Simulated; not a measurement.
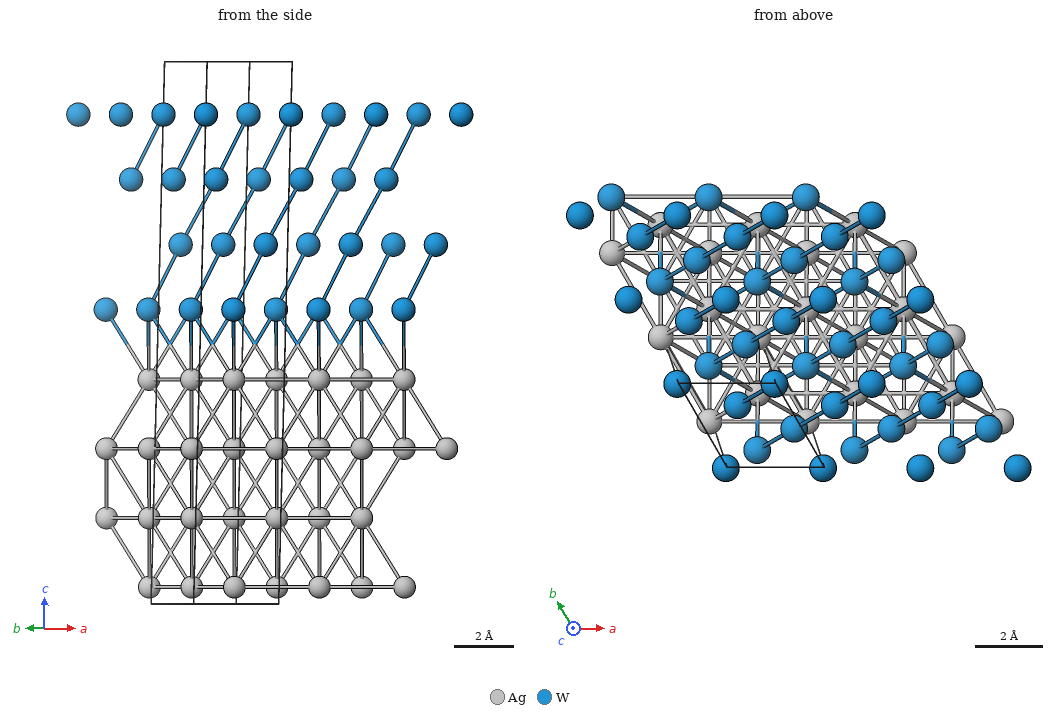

A ball-and-stick picture of a periodic stack of two materials, seen from the side and from above; the box is the simulation cell in a reduced setting, and 3×3 cells are drawn in the plane (a layer on the cell's face shows at both ends).

**What is joined to what, and on which faces?**

Ag (1 1 1) (Fm-3m, 4 atoms) and W (1 1 1) (Fm-3m, 4 atoms).

**Give the in-plane cell and the period of the stack.**

The in-plane vectors are 2.93 and 2.93 Å long, those of Ag, to which W is strained; the stack repeats after 18.7 Å.

The atoms and the stacking vector were relaxed with DFT PBE, scalar-relativistic, plane waves, PAW, the in-plane cell held. The two parents, named as they started, are listed structures, not always the stable forms, and thin layers can change their stacking on relaxation.

Time and hardware: the PBE cell relaxation behind this (8 atoms in its input) took 3.8 min of wall time on one thread of Intel Xeon 6975P-C (Granite Rapids), with a peak memory of 0.93 GiB. The host was shared, so the time is rough. The program was a development build.
